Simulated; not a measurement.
## Cost against accuracy in the optics of SrH2O2 (model structure)

Settings are changed, step by step, from a base run on SrH2O2 (model structure). The cell was made here by substitution or stacking, whether or not such a phase is known.

Main program and level: unnamed code; DFT, PBE, plane-wave PAW, default files, scalar-relativistic, independent-particle optical response without local fields.

### 1. The starting structure

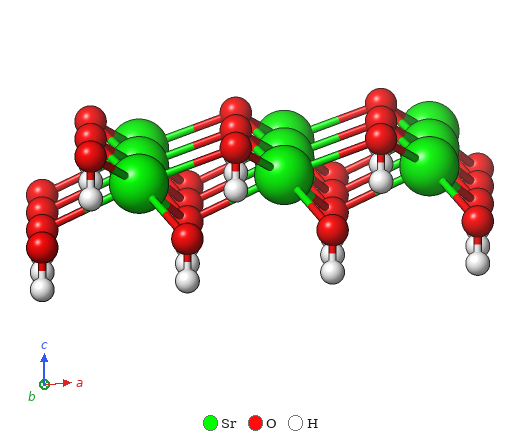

The starting structure, seen nearly edge on (strontium green, oxygen red, hydrogen white). 3×3×1 cells are drawn. Some periodic images of atoms are drawn too.

The cell holds 5 atoms: 1 Sr, 2 O and 2 H. Cell: a = 4.048 Å, b = 4.048 Å, c = 29.838 Å, α = 90.0°, β = 90.0°, γ = 60.0°. All Ca replaced by Sr in a single layer of CaH2O2. Vacuum lies along c. The height across the vacuum is the one that the program set for its solve, not the one typed.

### 2. Relaxation

Spectra hang on bond lengths, so the cell is first brought to its minimum.

This step: DFT, PBE, plane-wave PAW, default files, scalar-relativistic, relaxation.

input.yaml

```yaml
crystal:
  lattice:
    - [4.04795276, 0.0, 0.0]
    - [2.02397638, 3.50562993, 0.0]
    - [0.0, 0.0, 18.88545421]
  atoms:
    - { symbol: Sr, position: [0.66666667, 0.66666667, 0.53381324] }
    - { symbol: O, position: [0.0, 0.0, 0.47417541] }
    - { symbol: O, position: [0.33333333, 0.33333333, 0.57992418] }
    - { symbol: H, position: [0.0, 0.0, 0.42007582] }
    - { symbol: H, position: [0.33333333, 0.33333333, 0.52540945] }
  periodic: [true, true, false]
kpoints:
  mp_grid: { grid: [8, 8, 1] }
scf:
  occupations: { method: fermi_dirac, width: 0.05 }
hamiltonian:
  xc: pbe
  pseudopotentials: { kind: paw }
output:
  forces: true
  stress: true
relax:
  f_tol: 0.02
  max_steps: 50
  cell: {}
```

Run with:

```console
> dft run input.yaml --threads 4 --pin off --max-ram 8192MiB --backend cpu --events-out ev --progress --plain --runs-dir out
```

Numbers of over 12 decimals in the logs are rounded to 6 here.

The log of the run:

```text
[...]
cell:  # Å, volume = 447.6634 Å³
    - [4.162252, 0, 0]
    - [2.081126, 3.604616, 0]
    - [0, 0, 29.837618]
  atoms:
    - { symbol: Sr, position: [0.666667, 0.666667, 0.340929] }
    - { symbol: O, position: [-6.282276529180816e-17, -2.1464311915574535e-17, 0.300191] }
    - { symbol: O, position: [0.333333, 0.333333, 0.363744] }
    - { symbol: H, position: [-6.043126928723271e-17, -2.1464311915574532e-17, 0.267703] }
    - { symbol: H, position: [0.333333, 0.333333, 0.330925] }
[key lines of the parts left out:]
SCF converged after 7 iterations
Free energy (F): -4714.252995 eV
Fermi energy:    -3.553287 eV
P = ½ c Tr σ = 0.0359 N/m
```

Elapsed: 12 s, on 4 threads of Intel Xeon Platinum 8488C (Sapphire Rapids), shared host; peak memory 0.64 GiB.

With the open boundary the program solves in a cell lengthened to 29.8 Å along the normal; volumes below are of that cell.

Step by step:

```tsv
step	energy less that of the first step (eV)	largest force component (eV/Å)	volume (Å³)
1	0.0000	2.5193	423.41
2	-0.1109	0.8081	436.39
3	-0.1637	0.2538	446.17
4	-0.1878	0.1147	441.48
5	-0.1890	0.0671	443.20
6	-0.1887	0.0015	445.31
7*	-0.2034	0.0032	445.31
8	-0.2028	0.0073	447.66
9*	-0.2040	0.0071	447.66
```

Relaxation steps marked * repeat the geometry before them on a plane-wave basis chosen anew for their cell, so energy and pressure can jump there.

Forces are held to the 6 operations that the run works with; a distortion that breaks them can't arise in this run.

```tsv
cell as run	before	after	change
a (Å)	4.048	4.162	+2.8 %
b (Å)	4.048	4.162	+2.8 %
```

The atoms that moved most (Å, along periodic axes as changes of fractional coordinates times the final cell, across vacuum about the mean position):

```tsv
atom	dx	dy	dz	length
O3	0.000	0.000	-0.099	0.099
Sr1	0.000	0.000	0.091	0.091
H4	0.000	0.000	0.054	0.054
H5	0.000	0.000	-0.049	0.049
```

The relaxed structure:

```cif
data_structure
_symmetry_space_group_name_H-M 'P 1'
_symmetry_Int_Tables_number 1
_cell_length_a 4.1623
_cell_length_b 4.1623
_cell_length_c 29.8376
_cell_angle_alpha 90.000
_cell_angle_beta 90.000
_cell_angle_gamma 60.000
_cell_volume 447.66
loop_
_atom_site_label
_atom_site_type_symbol
_atom_site_fract_x
_atom_site_fract_y
_atom_site_fract_z
_atom_site_occupancy
Sr1 Sr 0.66667 0.66667 0.34093 1
O2 O 0.00000 0.00000 0.30019 1
O3 O 0.33333 0.33333 0.36374 1
H4 H 0.00000 0.00000 0.26770 1
H5 H 0.33333 0.33333 0.33092 1
```

The relaxation ends with a largest force component of 0.0071 eV/Å.

### 3. Spectrum

The spectrum is a sum over vertical transitions between filled and empty bands at the fixed density, so many empty bands are needed.

This step: DFT, PBE, plane-wave PAW, default files, scalar-relativistic, independent-particle optical response without local fields.

input.yaml

```yaml
crystal:
  lattice:
    - [4.1622521887, 0.0, 0.0]
    - [2.0811260943, 3.6046161323, 0.0]
    - [0.0, 0.0, 29.8376177666]
  atoms:
    - { symbol: Sr, position: [0.6666666667, 0.6666666667, 0.3409292554] }
    - { symbol: O, position: [0.0, 0.0, 0.3001909924] }
    - { symbol: O, position: [0.3333333333, 0.3333333333, 0.3637442862] }
    - { symbol: H, position: [0.0, 0.0, 0.267702543] }
    - { symbol: H, position: [0.3333333333, 0.3333333333, 0.3309246691] }
  periodic: [true, true, false]
kpoints:
  mp_grid: { grid: [7, 7, 1] }
scf:
  occupations: { method: fixed }
hamiltonian:
  xc: pbe
  pseudopotentials: { kind: paw }
output:
  optics:
    e_range: [0, 10]
    de: 0.05
    sigma: 0.05
    nscf_kmesh: { grid: [12, 12, 1] }
    bands: { spectra_wanted_up_to: 10 }
```

The log of the run:

```text
[...]
Crystal: 5 atoms, lattice volume = 447.663 Å³
Basis set: ecut = 420 eV, 8637 PW (Γ)
Bands: 17, of which v1, the nominal top of the filled ones, is band 12 counted from 1 (11 counted from 0)
[...]
k-points: 8 of 49 (time reversal used)
[...]
SCF 1 converged in 11 iterations: F = -4714.253073 eV  dr2 = 3.48e-13
[...]
SCF converged after 11 iterations
Free energy (F): -4714.253073 eV
[...]
Fermi energy:    -5.380144 eV
[...]
(head of the table of spectra)
# eps_inf(xx yy zz) = 1.273946 1.273946 1.227043
# eps_inf_bands = all
# eps_inf_summed_bands(xx yy zz) = 1.233407 1.233407 1.181322
# eps_inf_completed(xx yy zz) = 1.273946 1.273946 1.227043
# k_sum = mesh_cells
# eps2_relative_error = 0.0007
# eps_inf_relative_error = 0.0073
# f_sum_n_eff(xx yy zz) = 10.784682 10.784682 11.574045 of n_electrons = 24.000000
# f_sum_n_eff_momentum_only(xx yy zz) = 12.266212 12.266212 13.054521
# n_bands = 43
# n_bands_set_by = photon_energy
# valid_up_to_ev = 12.822335
# evaluated_top_ev = 48.900000
# all_electron_strengths = true
# band_completion = completed
# lanczos_steps = 11
# wanted_up_to_ev = 10.000000
# change_inside_cells = 0.0009 (estimated)
```

Run time: 19 s. Hardware: 4 threads; peak memory 1.2 GiB.

This step gave:

| Quantity | Value |
| --- | --- |
| static polarisability along x | 0.6505 Å |
| onset (0.5 % absorbance, or the direct gap if higher) | 3.569 eV |
| strongest absorbance peak | 7.981 eV |
| peak absorbance | 6.056 % |
| least direct gap on the mesh | 3.569 eV |
| bands summed | 43 |
| spectra valid up to | 12.82 eV |
| program's estimate of the k-sum error in Im epsilon | 0.07 % |
| electrons in the f-sum | 10.78 |

The absorbance of the free sheet, E ∥ x or y has structure finer than the step of the table below, so its rows give means over 0.5 eV, whole bins alone (the curve runs from 0 to 10 eV). Peaks (eV: height): 6.90: 3.34, 7.35: 3.74, 8.00: 5.98, 8.35: 5.04, 9.20: 5.55.

The absorbance of the free sheet, E ∥ x or y by photon energy; means over each step:

```tsv
photon energy (eV)	absorbance of the free sheet, E ∥ x or y (%)
3.0	0
3.5	0.423
4.0	0.940
4.5	0.701
5.0	0.872
5.5	0.899
6.0	1.01
6.5	1.57
7.0	2.84
7.5	3.64
8.0	5.14
8.5	3.90
9.0	4.47
9.5	4.04
```

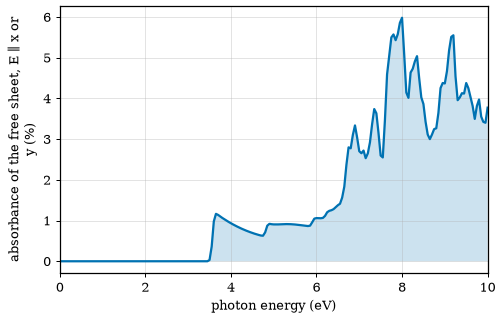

Absorbance of the free sheet, E ∥ x or y, plotted against photon energy.

### 4. Functional LDA

Another local or semilocal functional on the same cell shows how much of the result is the choice of functional.

This step: DFT, LDA, plane-wave PAW, default files, scalar-relativistic, independent-particle optical response without local fields.

Changes to input.yaml since step 3:

```diff
@@ -17,3 +17,3 @@
 hamiltonian:
-  xc: pbe
+  xc: lda
   pseudopotentials: { kind: paw }
```

The log of the run:

```text
[...]
Crystal: 5 atoms, lattice volume = 447.663 Å³
Basis set: ecut = 420 eV, 8637 PW (Γ)
Bands: 17, of which v1, the nominal top of the filled ones, is band 12 counted from 1 (11 counted from 0)
[...]
k-points: 8 of 49 (time reversal used)
[...]
SCF 1 converged in 12 iterations: F = -4589.304851 eV  dr2 = 3.51e-12
[...]
SCF converged after 12 iterations
Free energy (F): -4589.304851 eV
[...]
Fermi energy:    -5.697144 eV
[...]
(head of the table of spectra)
# eps_inf(xx yy zz) = 1.288480 1.288480 1.230969
# eps_inf_bands = all
# eps_inf_summed_bands(xx yy zz) = 1.248779 1.248779 1.185559
# eps_inf_completed(xx yy zz) = 1.288480 1.288480 1.230969
# k_sum = mesh_cells
# eps2_relative_error = 0.0008
# eps_inf_relative_error = 0.0073
# f_sum_n_eff(xx yy zz) = 10.941499 10.941499 11.590403 of n_electrons = 24.000000
# f_sum_n_eff_momentum_only(xx yy zz) = 12.470719 12.470719 13.099276
# n_bands = 42
# n_bands_set_by = photon_energy
# valid_up_to_ev = 12.736265
# evaluated_top_ev = 48.950000
# all_electron_strengths = true
# band_completion = completed
# lanczos_steps = 11
# wanted_up_to_ev = 10.000000
# change_inside_cells = 0.0010 (estimated)
```

It took 19 s on 4 threads; peak memory 1.1 GiB; 70 s of CPU time.

Numbers from this step:

| Item | Value |
| --- | --- |
| static polarisability along x | 0.6850 Å |
| onset (0.5 % absorbance, or the direct gap if higher) | 3.534 eV |
| strongest absorbance peak | 7.700 eV |
| peak absorbance | 6.913 % |
| least direct gap on the mesh | 3.534 eV |
| bands summed | 42 |
| spectra valid up to | 12.74 eV |
| program's estimate of the k-sum error in Im epsilon | 0.08 % |
| electrons in the f-sum | 10.94 |

The absorbance of the free sheet has structure finer than the step of the table below, so its rows give means over 0.5 eV, whole bins alone (the curve runs from 0 to 10 eV). Peaks (eV: height): base run 6.90: 3.34, 7.35: 3.74, 8.00: 5.98, 8.35: 5.04, 9.20: 5.55; functional LDA 6.70: 3.85, 7.70: 6.91, 8.30: 5.59, 9.10: 5.80, 9.45: 4.78, 9.60: 4.87.

The runs together. The absorbance of the free sheet by photon energy; means over each step:

```tsv
photon energy (eV)	base run (%)	functional LDA (%)
3.0	0	0
3.5	0.423	0.564
4.0	0.940	1.06
4.5	0.701	0.807
5.0	0.872	0.862
5.5	0.899	1.14
6.0	1.01	1.12
6.5	1.57	2.14
7.0	2.84	2.88
7.5	3.64	4.53
8.0	5.14	4.87
8.5	3.90	3.93
9.0	4.47	4.59
9.5	4.04	4.09
```

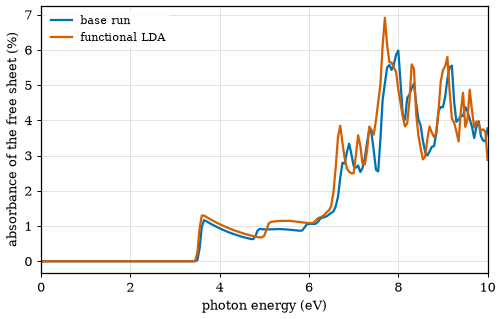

Absorbance of the free sheet, plotted against photon energy.

The static polarisability goes from 0.650 to 0.685 Å, the least direct gap goes from 3.57 to 3.53 eV, the onset goes from 3.57 to 3.53 eV and the strongest peak goes from 7.98 to 7.70 eV, at about the same cost.

### 5. One more variant

In this try the input is made faulty on purpose, to show what that does.

This step: DFT, PBE, plane-wave PAW, default files, scalar-relativistic, independent-particle optical response without local fields.

Changes to input.yaml since step 4:

```diff
@@ -16,4 +16,5 @@
   occupations: { method: fixed }
+  max_iter: 60
 hamiltonian:
-  xc: lda
+  xc: pbe
   pseudopotentials: { kind: paw }
@@ -26 +27,2 @@
     bands: { spectra_wanted_up_to: 10 }
+    scheme: lorentzian
```

The log of the run:

```text
Error: YAML parse error: error: line 28 column 5: unknown variant `lorentzian`, expected one of fermi_dirac, gaussian, methfessel_paxton
  --> <input>:28:5
   |
26 |     nscf_kmesh: { grid: [12, 12, 1] }
27 |     bands: { spectra_wanted_up_to: 10 }
28 |     scheme: lorentzian
   |     ^ unknown variant `lorentzian`, expected one of fermi_dirac, gaussian, methfessel_paxton
```

Wall time 0.02 s (4 threads); peak memory 0.027 GiB.

The run ended with an error.

The program's message: “Error: YAML parse error: error: line 28 column 5: unknown variant `lorentzian`, expected one of fermi_dirac, gaussian, methfessel_paxton”

The change that led to it: output.optics.scheme = "lorentzian".

The cure is to go back to the base run's input.

### 6. Uniaxial strain, x +6.0 %

Deforming the cell changes overlaps and with them gaps and oscillator strengths.

Changes to input.yaml since step 5:

```diff
@@ -2,4 +2,4 @@
   lattice:
-    - [4.1622521887, 0.0, 0.0]
-    - [2.0811260943, 3.6046161323, 0.0]
+    - [4.41198732, 0.0, 0.0]
+    - [2.20599366, 3.6046161323, 0.0]
     - [0.0, 0.0, 29.8376177666]
@@ -16,3 +16,2 @@
   occupations: { method: fixed }
-  max_iter: 60
 hamiltonian:
@@ -25,4 +24,3 @@
     sigma: 0.05
-    nscf_kmesh: { grid: [12, 12, 1] }
+    nscf_kmesh: { grid: [10, 10, 1] }
     bands: { spectra_wanted_up_to: 10 }
-    scheme: lorentzian
```

The log of the run:

```text
[...]
Crystal: 5 atoms, lattice volume = 474.523 Å³
Basis set: ecut = 420 eV, 9253 PW (Γ)
Bands: 17, of which v1, the nominal top of the filled ones, is band 12 counted from 1 (11 counted from 0)
[...]
k-points: 16 of 49 (time reversal used)
[...]
SCF 1 converged in 10 iterations: F = -4714.181979 eV  dr2 = 6.37e-12
[...]
SCF converged after 10 iterations
Free energy (F): -4714.181979 eV
[...]
Fermi energy:    -5.298081 eV
[...]
(head of the table of spectra)
# eps_inf(xx yy zz) = 1.270732 1.267773 1.217853
# eps_inf_bands = all
# eps_inf_summed_bands(xx yy zz) = 1.231437 1.229448 1.174855
# eps_inf_completed(xx yy zz) = 1.270732 1.267773 1.217853
# k_sum = mesh_cells
# eps2_relative_error = 0.0008
# eps_inf_relative_error = 0.0077
# f_sum_n_eff(xx yy zz) = 10.716103 10.802786 11.656867 of n_electrons = 24.000000
# f_sum_n_eff_momentum_only(xx yy zz) = 12.207663 12.287104 13.132697
# n_bands = 45
# n_bands_set_by = photon_energy
# valid_up_to_ev = 12.957613
# evaluated_top_ev = 48.900000
# all_electron_strengths = true
# band_completion = completed
# lanczos_steps = 11
# wanted_up_to_ev = 10.000000
# change_inside_cells = 0.0010 (estimated)
```

Wall time 32 s (4 threads); peak memory 1.4 GiB.

Numbers from this step:

```
static polarisability along x                         : 0.6428 Å
onset (0.5 % absorbance, or the direct gap if higher) : 3.524 eV
strongest absorbance peak                             : 7.514 eV
peak absorbance                                       : 6.636 %
least direct gap on the mesh                          : 3.452 eV
bands summed                                          : 45
spectra valid up to                                   : 12.96 eV
electrons in the f-sum                                : 10.72
```

The atoms keep their fractional positions in the strained cell; they aren't relaxed.

The static polarisability goes from 0.650 to 0.643 Å, the least direct gap goes from 3.57 to 3.45 eV, the onset goes from 3.57 to 3.52 eV and the strongest peak goes from 7.98 to 7.51 eV, at 1.7 times the base run's time.

### 7. Sum at the mesh points, 10×10×1

How good is the plain sum over mesh points?

Changes to input.yaml since step 6:

```diff
@@ -2,4 +2,4 @@
   lattice:
-    - [4.41198732, 0.0, 0.0]
-    - [2.20599366, 3.6046161323, 0.0]
+    - [4.1622521887, 0.0, 0.0]
+    - [2.0811260943, 3.6046161323, 0.0]
     - [0.0, 0.0, 29.8376177666]
@@ -25,2 +25,3 @@
     nscf_kmesh: { grid: [10, 10, 1] }
+    kdotp_interpolation: "off"
     bands: { spectra_wanted_up_to: 10 }
```

The log of the run:

```text
[...]
Crystal: 5 atoms, lattice volume = 447.663 Å³
Basis set: ecut = 420 eV, 8637 PW (Γ)
Bands: 17, of which v1, the nominal top of the filled ones, is band 12 counted from 1 (11 counted from 0)
[...]
k-points: 8 of 49 (time reversal used)
[...]
SCF 1 converged in 11 iterations: F = -4714.253073 eV  dr2 = 3.48e-13
[...]
SCF converged after 11 iterations
Free energy (F): -4714.253073 eV
[...]
Fermi energy:    -5.380144 eV
[...]
(head of the table of spectra)
# eps_inf(xx yy zz) = 1.273853 1.273853 1.226960
# eps_inf_bands = all
# eps_inf_summed_bands(xx yy zz) = 1.233215 1.233215 1.181265
# eps_inf_completed(xx yy zz) = 1.273853 1.273853 1.226960
# k_sum = mesh_points (output.optics.kdotp_interpolation: off)
# eps_inf_relative_error = 0.0031
# f_sum_n_eff(xx yy zz) = 10.771504 10.771504 11.571447 of n_electrons = 24.000000
# f_sum_n_eff_momentum_only(xx yy zz) = 12.248853 12.248853 13.053083
# n_bands = 43
# n_bands_set_by = photon_energy
# valid_up_to_ev = 12.856475
# evaluated_top_ev = 48.850000
# all_electron_strengths = true
# band_completion = completed
# lanczos_steps = 11
# wanted_up_to_ev = 10.000000
```

The job ended after 9 s (4 threads; peak memory 0.76 GiB; 33 s of CPU time).

Numbers from this step:

| Item | Value |
| --- | --- |
| static polarisability along x | 0.6502 Å |
| least direct gap on the mesh | 3.569 eV |
| bands summed | 43 |
| spectra valid up to | 12.86 eV |
| electrons in the f-sum | 10.77 |

The sum runs over mesh points 0.17 Å⁻¹ apart with no interpolation, so peaks are partly noise of the mesh and static values carry its error.

The absorbance of the free sheet has structure finer than the step of the table below, so its rows give means over 0.5 eV, whole bins alone (the curve runs from 0 to 10 eV). Peaks (eV: height): base run 6.90: 3.34, 7.35: 3.74, 8.00: 5.98, 8.35: 5.04, 9.20: 5.55; sum at the mesh points, 10×10×1 7.40: 4.63, 7.95: 6.51, 8.25: 6.54, 8.65: 4.73, 9.25: 6.48, 9.50: 6.21, 9.75: 6.41.

The runs together. The absorbance of the free sheet by photon energy; means over each step:

```tsv
photon energy (eV)	base run (%)	sum at the mesh points, 10×10×1 (%)
3.0	0	0
3.5	0.423	0.352
4.0	0.940	1.02
4.5	0.701	0.812
5.0	0.872	0.650
5.5	0.899	0.922
6.0	1.01	1.09
6.5	1.57	1.56
7.0	2.84	2.82
7.5	3.64	3.68
8.0	5.14	5.05
8.5	3.90	4.06
9.0	4.47	4.40
9.5	4.04	3.86
```

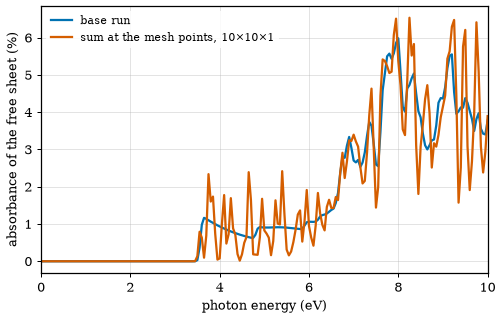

Absorbance of the free sheet against photon energy.

The static polarisability stays at 0.650 Å and the least direct gap stays at 3.57 eV, in 48 % of the base run's time.

[end of part 1 of 2]

[Logs are printed without paths, hosts, clocks, repeated set-up lines and the standing remarks that a program may print on its own settings, such as how far it seeks lower states.]

[Hosts, paths, dates, database ids (printed as entryN), source tags and the programs' standing remarks are cut or masked in the printed files.]
